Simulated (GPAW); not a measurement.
# What local fields do to BAs

BAs (space group F4̄3m, No. 216); a = 4.777 Å. GPAW computed the response with LDA, with local fields in the random-phase approximation (RPA), on a mesh of 16 × 16 × 16 k-points, with Lorentzian lines of 0.20 eV full width, widened afterwards by a Gaussian of 0.34 eV to dampen the ripples of the k-mesh.

An outer field makes the electrons answer unevenly within the cell, and that unevenness acts back on them. Leaving it out gives the dashed curve.

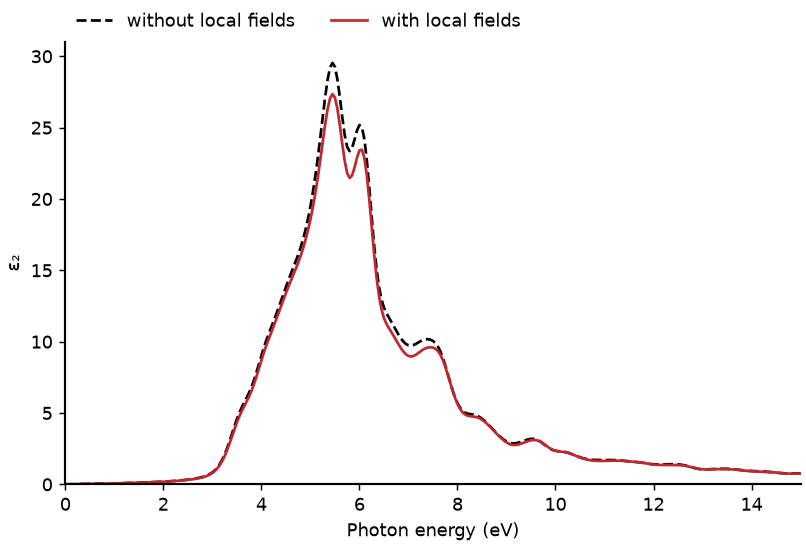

Local fields take the electrons' dielectric constant ε∞ from 10.11 to 9.68, a change of −4.3 %. Over the range shown they shrink the area under ε₂ by 5 %. The tallest peak of ε₂ stays near 5.5 eV while its height goes from 29.5 to 27.4.

Small bumps, above all near the onset, can be left over from the k-mesh. Excitons are missing, so measured absorption is stronger near its onset. The smallest gap of all, 1.15 eV on the mesh, is indirect; the weak absorption that sets in there needs phonons and is missing here. LDA as a rule gives too small gaps, so direct absorption probably starts at a higher energy in the real crystal.

Measured cost of this study's runs, whether or not they are used above (GPAW, LDA, BAs, 2 atoms, cutoff 400 eV), all on 1 thread of Arm Neoverse V2, shared host:

| run | k-mesh | local-field cutoff | wall time |
| --- | --- | --- | --- |
| SCF | 8×8×8 | – | 2.3 s |
| states at fixed density | 16×16×16 | – | 20 s |
| dielectric function | 16×16×16 | 30 eV | 3.5 s |

Each time is that of one step. Some steps read the files of earlier runs, which need not all be listed here.
